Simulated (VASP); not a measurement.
# TiSi₂: electron bands

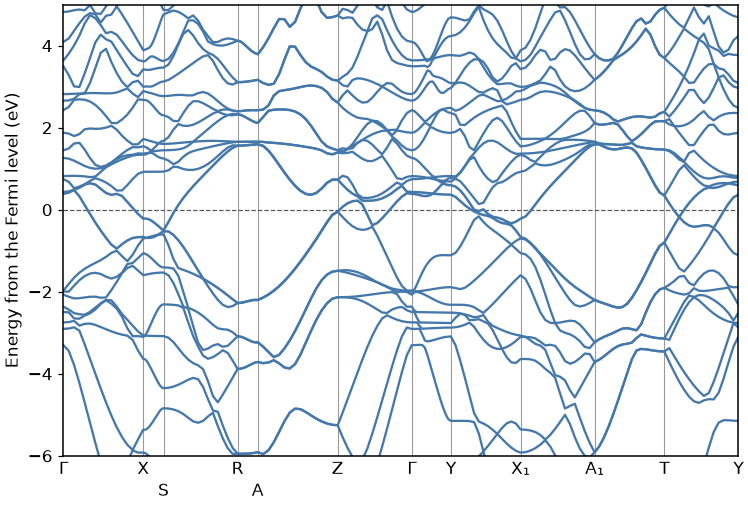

TiSi₂, orthorhombic, space group Cmcm (No. 63), with a = 3.622 Å, b = 13.870 Å and c = 3.658 Å. The plot shows bands taken from a PBEsol calculation by VASP (9 × 9 × 9 k-points). Zero is the Fermi level.

Two bands cross the Fermi level on these lines, so there is no gap. The lowest of them runs from −2.39 eV between A₁ and T (about 33 % of the way from A₁) to 0.48 eV between Γ and X (about 13 % of the way from Γ). Another, higher up, runs from −0.50 eV at S to 1.59 eV at A and A₁. Whether TiSi₂ takes this structure at room conditions isn't tested here.

Measured cost: 4.7 min on 4 MPI ranks of AMD EPYC 7R43 (Zen 3), shared host (VASP, SCF and bands, PBEsol, TiSi2, 6 atoms, k-mesh 9×9×9, cutoff 400 eV).
